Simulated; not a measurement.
# ZnS: how the settings move a single-point run

How sensitive is a single-point run of ZnS to its settings? A reference run comes first, then two runs with altered input.

Computed with an electronic-structure code (reference: DFT, r2SCAN, all-electron LAPW, scalar-relativistic; levels and slopes on a fine mesh, independent-particle optical spectra, unless a step's input says otherwise).

## 1. The starting structure

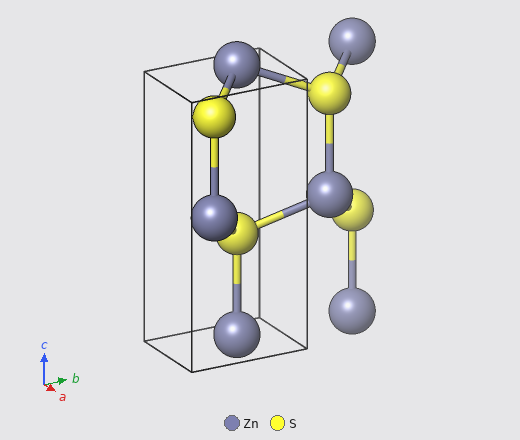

Start, viewed slightly off an axis; zinc blue, sulfur yellow. 1×2×1 cells are drawn.

As a file:

```
CELL_PARAMETERS angstrom
3.80622 0.00000 0.00000
-1.90311 3.29628 0.00000
0.00000 0.00000 6.24655
ATOMIC_POSITIONS crystal
Zn 0.33333 0.66667 0.00540
Zn 0.66667 0.33333 0.50540
S 0.33333 0.66667 0.37960
S 0.66667 0.33333 0.87960
```

## 2. Baseline

Contents of input.yaml:

```yaml
crystal:
  lattice:
    - [3.80622007153, 0.0, 0.0]
    - [-1.90311003577, 3.29628327434, 0.0]
    - [0.0, 0.0, 6.24655093604]
  atoms:
    - { symbol: Zn, position: [0.333333333333, 0.666666666667, 0.005395626128] }
    - { symbol: Zn, position: [0.666666666667, 0.333333333333, 0.505395626128] }
    - { symbol: S, position: [0.333333333333, 0.666666666667, 0.379604373872] }
    - { symbol: S, position: [0.666666666667, 0.333333333333, 0.879604373872] }
kpoints:
  mp_grid: { grid: [6, 6, 4] }
scf:
  occupations: { method: fixed }
hamiltonian:
  xc: r2scan
  pseudopotentials: { kind: all_electron, lapw: { basis_error: 0.001 } }
output:
  forces: true
  stress: true
  eigenvalues: true
  eigenstates:
    nscf_kmesh: { grid: [10, 10, 6] }
    de_dk: true
    e_range: [-9, 12.77596907437]
  optics:
    e_range: [0, 30]
    de: 0.2
    sigma: 0.2
    bands: { spectra_wanted_up_to: 30 }
    nscf_kmesh: { grid: [10, 10, 6] }
checkpoint:
  write: ck
  write_wavefunctions: false
```

Started as:

```
$ dft run input.yaml --threads 2 --pin off --max-ram 6144MiB --backend cpu --events-out ev --progress --plain --runs-dir out
```

The main lines of its log:

```text
[...]
Basis set: ecut = 282.30803302844106 eV, 833 PW (Γ), exchange–correlation at level 3
[...]
k-points: 21 of 144 (time reversal used)
[...]
SCF iter   1: F=—  HF=-119500.117258 eV  |F-HF|=—  |Δ(HF+E_count)|=         —  Δρ=3.86e-2  dr2=1.88e0  dr2_τ=4.79e-1  ethr=2.76e-3  ⟨swp⟩=2.0  Hψ=5823  notcnv=0
preconditioner: auto → Resta (q_TF=auto, 2.665 Å⁻¹)  ε∞=5.3  [insulator: Δε(μ)=2.926 eV  Ē_g=12.113 eV  n_scr=22 (ndim 8)  ℏωp=25.2 eV  f_vac=0.098  ε∞_Penn≈5.3]
SCF iter   2: F=—  HF=-119499.737397 eV  |F-HF|=—  |Δ(HF+E_count)|=   3.80e-1  Δρ=2.00e-2  dr2=4.70e-1  dr2_τ=3.46e-1  ethr=2.76e-3  ⟨swp⟩=2.0  Hψ=2510  notcnv=0
[...]
SCF iter  11: F=—  HF=-119499.713218 eV  |F-HF|=—  |Δ(HF+E_count)|=  5.97e-10  Δρ=1.38e-7  dr2=2.24e-11  dr2_τ=1.80e-11  ethr=5.43e-12 (applied; sched 1.00e-12)  ⟨swp⟩=2.0  Hψ=2519  notcnv=0
SCF iter  12: F=-119499.713218 eV  HF=-119499.713218 eV  |F-HF|=4.37e-11  |Δ(HF+E_count)|=  1.46e-11  Δρ=4.51e-8  dr2=2.02e-12  dr2_τ=2.70e-12  ethr=5.43e-12 (applied; sched 1.00e-12)  ⟨swp⟩=2.0  Hψ=2519  notcnv=0
[...]
SCF converged after 12 iterations
Free energy (F): -119499.713218 eV
[...]
E sigma→0 (E₀):  -119499.713218 eV
Fermi energy:    7.151784 eV
[...]
  P = ⅓ Tr σ = 0.0313 GPa (0.313 kbar)
[...]
```

Wall time 2.2 min (2 threads of Arm Neoverse V1, shared host); peak memory 0.65 GiB.

## 3. Changing settings: xc lda, xc_grid 4

Changes to input.yaml since step 2:

```diff
@@ -15,3 +15,3 @@
 hamiltonian:
-  xc: r2scan
+  xc: lda
   pseudopotentials: { kind: all_electron, lapw: { basis_error: 0.001 } }
@@ -34 +34,3 @@
   write_wavefunctions: false
+basis:
+  xc_grid: 4
```

Started as:

```
$ dft run input.yaml --threads 2 --pin off --max-ram 6144MiB --backend cpu --events-out ev --progress --plain --runs-dir out
```

Log, shortened:

```text
LAPW: plane waves up to 8.622 Å⁻¹, error target 1.0e-3 eV per atom; small_component_spin mean_spin; S in spheres of 1.037 Å, 14 of its electrons in bands, Dirac shells []; Zn in spheres of 1.297 Å, 20 of its electrons in bands, Dirac shells [] (how accurate: [...]
Pseudopotentials: kind: all_electron
Pseudopotential: Zn, LAPW, valence charge 20, lapw/all_electron/scalar/gaussian/Zn, Koelling and Harmon's equation, gaussian nucleus
Pseudopotential: S, LAPW, valence charge 14, lapw/all_electron/scalar/gaussian/S, Koelling and Harmon's equation, gaussian nucleus
Functional definition: SPW92
[...]
davidson cushion auto → on  (no smearing: the cushion is to keep the highest requested band from converging to the state above it; pin scf.eigensolver.cushion to override)
Crystal: 4 atoms, lattice volume = 78.372 Å³
Basis set: ecut = 283.2120709496687 eV, 845 PW (Γ), exchange–correlation at level 4
Bands: 41, of which v1, the nominal top of the filled ones, is band 34 counted from 1 (33 counted from 0)
Symmetry: 12 space group operations
Space group: P63mc (ITA 186), of the structure as read, at distance tolerance 4.3e-5 Å
k-points: 21 of 144 (time reversal used)
[...]
SCF iter   1: F=—  HF=-119265.274508 eV  |F-HF|=—  |Δ(HF+E_count)|=         —  Δρ=3.87e-2  dr2=1.85e0  ethr=2.71e-3  ⟨swp⟩=2.0  Hψ=5826  notcnv=0
[...]
the basis was enlarged: its passes take 142.0 KiB over the memory plan, 2 of 2 planned eigensolver slots
[...]
SCF iter  12: F=-119264.402023 eV  HF=-119264.402023 eV  |F-HF|=1.60e-10  |Δ(HF+E_count)|=  4.37e-11  Δρ=8.62e-8  dr2=8.39e-12  ethr=5.28e-12 (applied; sched 1.00e-12)  ⟨swp⟩=2.0  Hψ=2533  notcnv=0
[...]
NSCF: frozen V_eff on 56 k-points
the basis was enlarged: its passes take 2.0 MiB over the memory plan, 2 of 2 planned eigensolver slots
NSCF: frozen V_eff on 1 k-points
NSCF: frozen V_eff on 1 k-points
NSCF: frozen V_eff on 56 k-points
SCF converged after 12 iterations
Free energy (F): -119264.402023 eV
[...]
E sigma→0 (E₀):  -119264.402023 eV
Fermi energy:    7.159681 eV
[...]
--- Forces (eV/Å), atoms counted from 1 ---
  atom   1  Zn     0.00000000     0.00000000    -0.00534254
  atom   2  Zn    -0.00000000    -0.00000000    -0.00534254
  atom   3  S     -0.00000000     0.00000000     0.00534282
  atom   4  S     -0.00000000    -0.00000000     0.00534282
[...]
--- Stress (GPa, compression-positive) ---
       -4.000749      -0.000000       0.000000
       -0.000000      -4.000749      -0.000000
        0.000000      -0.000000      -4.044399
  P = ⅓ Tr σ = -4.0153 GPa (-40.153 kbar)
--- Band table (eV; the first three rows and the last of 21) ---
[...]
--- Fermi surface from the table of eigenstates not read: on its mesh, or on one of the eight of every second point, the electrons fill whole bands (an insulator's do; a metal wants a denser output.eigenstates.nscf_kmesh) ---
```

Wall time 2 min (2 threads of Arm Neoverse V1, shared host); peak memory 0.62 GiB.

Total energies don't compare across a change of functional; the pressure goes from 0.0 to -4.0 GPa and the gap on the mesh goes from 2.78 to 1.95 eV. The numerical grids changed too.

## 4. Variant: xc pbesol

Changes to input.yaml since step 2:

```diff
@@ -15,3 +15,3 @@
 hamiltonian:
-  xc: r2scan
+  xc: pbesol
   pseudopotentials: { kind: all_electron, lapw: { basis_error: 0.001 } }
```

Started as:

```
$ dft run input.yaml --threads 2 --pin off --max-ram 6144MiB --backend cpu --events-out ev --progress --plain --runs-dir out
```

Log, shortened:

```text
LAPW: plane waves up to 8.611 Å⁻¹, error target 1.0e-3 eV per atom; small_component_spin mean_spin; S in spheres of 1.036 Å, 14 of its electrons in bands, Dirac shells []; Zn in spheres of 1.298 Å, 20 of its electrons in bands, Dirac shells [] (how accurate: [...]
[... 3 set-up lines as earlier in the session ...]
Functional definition: PBEsol
[...]
davidson cushion auto → on  (no smearing: the cushion is to keep the highest requested band from converging to the state above it; pin scf.eigensolver.cushion to override)
Crystal: 4 atoms, lattice volume = 78.372 Å³
[...]
NSCF: frozen V_eff on 1 k-points
NSCF: frozen V_eff on 1 k-points
NSCF: frozen V_eff on 56 k-points
SCF converged after 13 iterations
Free energy (F): -119364.123223 eV
[...]
E sigma→0 (E₀):  -119364.123223 eV
Fermi energy:    7.334677 eV
[...]
--- Forces (eV/Å), atoms counted from 1 ---
  atom   1  Zn     0.00000000    -0.00000000    -0.00253906
  atom   2  Zn    -0.00000000    -0.00000000    -0.00253906
  atom   3  S     -0.00000000     0.00000000     0.00253926
  atom   4  S     -0.00000000    -0.00000000     0.00253926
[...]
--- Stress (GPa, compression-positive) ---
       -1.385917      -0.000000       0.000000
       -0.000000      -1.385917      -0.000000
        0.000000      -0.000000      -1.453824
  P = ⅓ Tr σ = -1.4086 GPa (-14.086 kbar)
--- Band table (eV; the first three rows and the last of 21) ---
[...]
--- Fermi surface from the table of eigenstates not read: on its mesh, or on one of the eight of every second point, the electrons fill whole bands (an insulator's do; a metal wants a denser output.eigenstates.nscf_kmesh) ---
```

Wall time 2 min (2 threads of Arm Neoverse V1, shared host); peak memory 0.62 GiB.

A change of functional puts the total energy on another scale; the pressure goes from 0.0 to -1.4 GPa and the gap on the mesh goes from 2.78 to 2.07 eV. At this fixed cell a lower pressure means that this functional prefers a smaller volume than the reference.

## 5. Comparison

```tsv
run	ending	energy change	pressure (GPa)	gap (eV)	force (eV/Å)	cycles	time
reference	converged	-	0.0	2.78	0.00	-	2.2 min
1: xc lda, xc_grid 4	converged	not comparable	-4.0	1.95	0.01	12	2 min
2: xc pbesol	converged	not comparable	-1.4	2.07	0.00	13	2 min
```

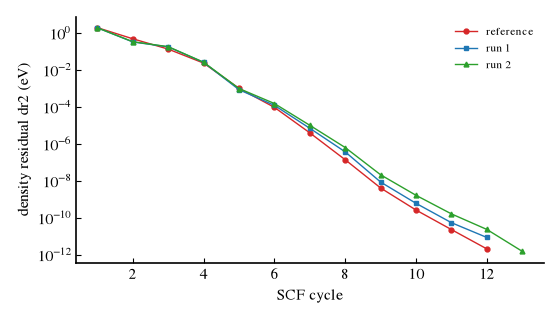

Residual by cycle in the longest SCF loop of each run; runs are numbered as in the table.

**Reading.** The pressure spans -4.0 to 0.0 GPa over the reference and the converged variants. The gap spans 1.95 to 2.78 eV over the reference and the converged variants.

These are semilocal Kohn-Sham gaps, which aren't the measured quantity. Such gaps usually fall short of the measured ones.
